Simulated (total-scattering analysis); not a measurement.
# Simulated diffraction from aqueous KI, 0.9 mol/kg

The sample is aqueous KI, 0.9 mol/kg at 300 K, 910 atoms in a periodic box. The method: classical molecular dynamics, Joung-Cheatham ions (J. Phys. Chem. B 112, 9020 (2008)); SPC/E water (Berendsen, Grigera and Straatsma, J. Phys. Chem. 91, 6269 (1987)). The density is 1.10 g/cm³. All curves are averages over 12.5 ps.

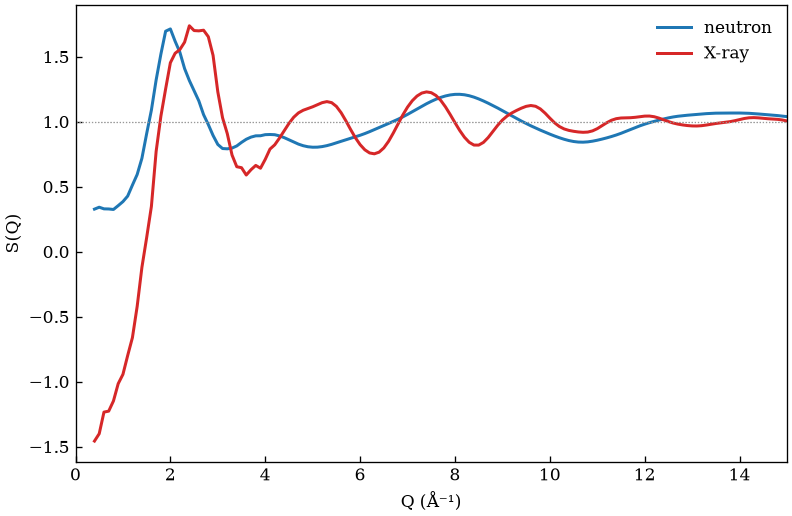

The X-ray curve is highest at Q = 2.42 Å⁻¹ (S ≈ 1.7), the neutron curve at 1.96 Å⁻¹ (S ≈ 1.7). The two differ because they weigh the pairs of atoms differently: O–O counts for 51 % with X-rays (at Q = 0, by the numbers of electrons) and 9 % with neutrons, H–H for 3 % and 48 %. For neutrons all hydrogen is taken as deuterium. A peak at 2.42 Å⁻¹, the first clear one of the X-ray curve, means a repeat length of 2π/2.42 = 2.60 Å. S(Q) may fall below zero in this (Faber–Ziman) form, because a smooth part from the difference between the atoms, ⟨f²⟩ − ⟨f⟩², is taken off first.

Run time: 70 s on 1 thread of Arm Neoverse V2, shared host (LAMMPS, dynamics of 21800 steps in all, KH120IO60, 910 atoms).
